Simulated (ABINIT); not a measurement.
# Beyond one shot: BN (P6_3/mmc), part 3 of 3

How far does self-consistency move the gap of BN (P6_3/mmc)?

ABINIT 10.8.3; PBE and many-body steps on it, plane waves. Known limits of the many-body steps: not at the basis limit; coarse k mesh.

So far. Step 11 (Self-consistent COHSEX, cycle 3): Against the cycle before, the gap moves by +0.026 eV.

The database entry behind the starting cell differs from later determinations by our own check (about 0.3 % short, minor phase), so it need not match the best structure at ambient conditions.

## (13) Screening, 3×3×2 mesh, 22 bands, screening to 87.1 eV

This step: RPA screening on PBE from quasiparticle energies and orbitals, plane waves, norm-conserving pseudopotentials.

File run.abi:

```
acell 3*1.0 Angstrom
rprim 
  2.498240000029 -0.000000000007 0.000000000000
  -1.249120000009 2.163539304779 0.000000000000
  0.000000000000 0.000000000000 6.635700000000
ntypat 2
znucl 5 7
natom 4
typat 1 1 2 2
xred 
  0.333333333333 0.666666666667 0.250000000000
  0.666666666667 0.333333333333 0.750000000000
  0.333333333333 0.666666666667 0.750000000000
  0.666666666667 0.333333333333 0.250000000000
pp_dirpath "pseudos"
pseudos "B.upf, N.upf"
ecut 36
ngkpt 3 3 2
nshiftk 1
shiftk 0 0 0
kptopt 1
chksymbreak 0
istwfk *1
occopt 1
irdwfk 1
optdriver 3
nband 22
ecuteps 3.2
inclvkb 2
awtr 1
symchi 1
gwcalctyp 27
nfreqre 1
nfreqim 0
irdqps 1
nqptdm 5
qptdm 
  0.3333333333 0.0000000000 0.0000000000
  0.3333333333 0.3333333333 0.0000000000
  0.0000000000 0.0000000000 0.5000000000
  0.3333333333 0.0000000000 0.5000000000
  0.3333333333 0.3333333333 0.5000000000
indata_prefix "in"
outdata_prefix "out"
tmpdata_prefix "tmp"
```

File mrgscr.stdin:

```
2
merged
q0_SCR
out_SCR
1
```

Launch:

```sh
> OMP_NUM_THREADS=1 mpirun -n 4 abinit run.abi > log; mrgscr < mrgscr.stdin
```

Numbers of over 12 decimals in the logs are rounded to 6 here.

Output:

```text
.Version 10.8.3 of ABINIT. v10.8.2 released Aug 2026.

 Symmetries : space group P6_3/m m c (#194); Bravais hP (primitive hexag.)
[... echo of the input left out ...]
== DATASET  1 ==================================================================
-   mpi_nproc: 4, omp_nthreads: 1 (-1 if OMP is not activated)

--- !DatasetInfo
iteration_state: {dtset: 1, }
dimensions: {natom: 4, nkpt: 6, mband: 22, nsppol: 1, nspinor: 1, nspden: 1, mpw: 2505, }
cutoff_energies: {ecut:  36.0, pawecutdg:  -1.0, }
[...]
q-point number  1        q = ( 0.333333, 0.000000, 0.000000) [r.l.u.]
--------------------------------------------------------------------------------
[... chi0 elements left out ...]
  Average fulfillment of the sum rule on Im[epsilon] for q-point    2 :     54.62  [%]

--------------------------------------------------------------------------------
  q-point number  2        q = ( 0.333333, 0.333333, 0.000000) [r.l.u.]
--------------------------------------------------------------------------------
[... chi0 elements left out ...]
  Average fulfillment of the sum rule on Im[epsilon] for q-point    3 :     42.10  [%]

 [... 3 further q-points ...]
```

Elapsed: 2.7 s, on 4 MPI ranks of Arm Neoverse V1, shared host; peak memory 0.09 GiB; 11 s of CPU time.

This step gave:

* plasma frequency: 24.80 eV
* plane waves in the screening matrix: 65

This screening reads the quasiparticle levels of the cycle before.

## (14) Self-consistent COHSEX, cycle 4

This step: self-consistent COHSEX on PBE, plane waves, norm-conserving pseudopotentials.

Changes to run.abi since step 13:

```diff
@@ -25,14 +25,10 @@
 irdwfk 1
-optdriver 3
+optdriver 4
 nband 22
-ecuteps 3.2
-inclvkb 2
-awtr 1
-symchi 1
 gwcalctyp 27
-nfreqre 1
-nfreqim 0
-irdqps 1
-nqptdm 5
-qptdm 
+ecutsigx 36
+symsigma 0
+nkptgw 6
+kptgw 
+  0.0000000000 0.0000000000 0.0000000000
   0.3333333333 0.0000000000 0.0000000000
@@ -42,2 +38,12 @@
   0.3333333333 0.3333333333 0.5000000000
+bdgw 
+  1 14
+  1 14
+  1 14
+  1 14
+  1 14
+  1 14
+ecuteps 3.2
+irdscr 1
+irdqps 1
 indata_prefix "in"
```

Launch:

```sh
> OMP_NUM_THREADS=1 mpirun -n 4 abinit run.abi > log
```

Output:

```text
.Version 10.8.3 of ABINIT. v10.8.2 released Aug 2026.

 Symmetries : space group P6_3/m m c (#194); Bravais hP (primitive hexag.)
[... echo of the input left out ...]
== DATASET  1 ==================================================================
-   mpi_nproc: 4, omp_nthreads: 1 (-1 if OMP is not activated)

--- !DatasetInfo
iteration_state: {dtset: 1, }
dimensions: {natom: 4, nkpt: 6, mband: 22, nsppol: 1, nspinor: 1, nspden: 1, mpw: 2505, }
cutoff_energies: {ecut:  36.0, pawecutdg:  -1.0, }
[...]
.  kptgw no:  4; Maximum DeltaE = (  -0.022   0.000) for band index:  8
.  kptgw no:  5; Maximum DeltaE = (  -0.020  -0.000) for band index:  2
.  kptgw no:  6; Maximum DeltaE = (  -0.022  -0.000) for band index:  1

== END DATASET(S) ==============================================================
================================================================================

 -outvars: echo values of variables after computation  --------
           etotal      0.0000000000E+00
            nband          22
             nkpt           6
          spgroup         194
 [... the other variables as echoed above ...]

 Calculation completed.
```

Wall time 6.6 s (4 MPI ranks); peak memory 0.55 GiB.

This step gave:

```
quasiparticle gap on the mesh                         : 7.358 eV
gap of the density functional on the mesh             : 4.687 eV
k of the valence top                                  : 0.3333, 0.3333, 0.5
k of the conduction bottom                            : 0, 0, 0
least direct quasiparticle gap on the computed points : 7.525 eV
```

Against the cycle before, the gap moves by +0.020 eV.

## (15) The runs together

Times are wall times on 4 MPI ranks of Arm Neoverse V1, shared host, good to a factor of about two. A run's time includes the screening step that it read.

```
                            run   mesh  bands  screening cutoff (eV)  DFT gap (eV)  gap on the mesh (eV)  direct (eV)  ε∞ used   time
                           G0W0  3×3×2     22                   87.1         4.687                 6.024        6.408     4.77  5.4 s
self-consistent COHSEX, cycle 1  3×3×2     22                   87.1         4.687                 6.807        6.878     4.77  9.4 s
self-consistent COHSEX, cycle 2  3×3×2     22                   87.1         4.687                 7.312        7.477     3.88   12 s
self-consistent COHSEX, cycle 3  3×3×2     22                   87.1         4.687                 7.338        7.501     3.74   12 s
self-consistent COHSEX, cycle 4  3×3×2     22                   87.1         4.687                 7.358        7.525     3.73   12 s
```

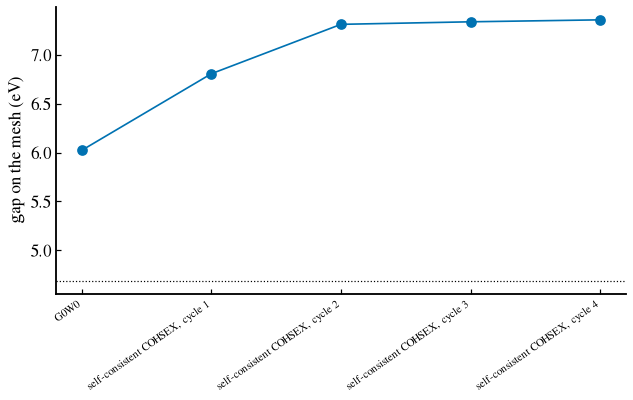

The gap through the cycles; the dotted line is the starting gap.

## (16) Results

```
G0W0                            : 6.024 eV
self-consistent COHSEX, cycle 1 : 6.807 eV
self-consistent COHSEX, cycle 2 : 7.312 eV
self-consistent COHSEX, cycle 3 : 7.338 eV
self-consistent COHSEX, cycle 4 : 7.358 eV
known limits                    : not at the basis limit; coarse k mesh
```

In words: Only the bands that the input lists are updated; the others, empty or deep, keep the functional's energies or take a rigid shift. Self-consistent COHSEX ends at 7.36 eV, +1.33 eV from G0W0, after 4 cycles that took 42 s beside the first screening; the last moved the gap by 0.020 eV. Bands and cutoff are finite, so the gap is not at the basis limit. The miss can reach some tenths of an eV and take either sign; the mesh is an error of its own. A denser mesh or path gives a starting gap of 4.30 eV: the GW mesh misses a band edge, so its gaps are not the fundamental one. The 3×3×2 mesh is coarse for this cell, which bears on the long-range parts of exchange and screening. In the updated screening the q = 0 part is built from Kohn-Sham bands under a rigid shift, the other q from the quasiparticle levels.

[Paths, hosts, dates, memory and timing lines, banners, echoed tables and standing remarks are left out of the program output.]

[Logs are printed without paths, hosts, clocks, repeated set-up lines and the standing remarks that a program may print on its own settings, such as how far it seeks lower states.]

[Runs of the session that timed out or met a known fault of the program may be left out.]

[Hosts, paths, dates, database ids (printed as entryN), source tags and the programs' standing remarks are cut or masked in the printed files.]

[G0W0 gaps are taken among the corrected bands and points alone; a level outside them can change the order at an edge.]

[Where the unnamed code stands beside ABINIT at settings called matched, ABINIT's density can come from a denser mesh and the files from another edition; pairs whose starting gaps differed by over 0.03 eV were left out, so agreement reads better than it is.]
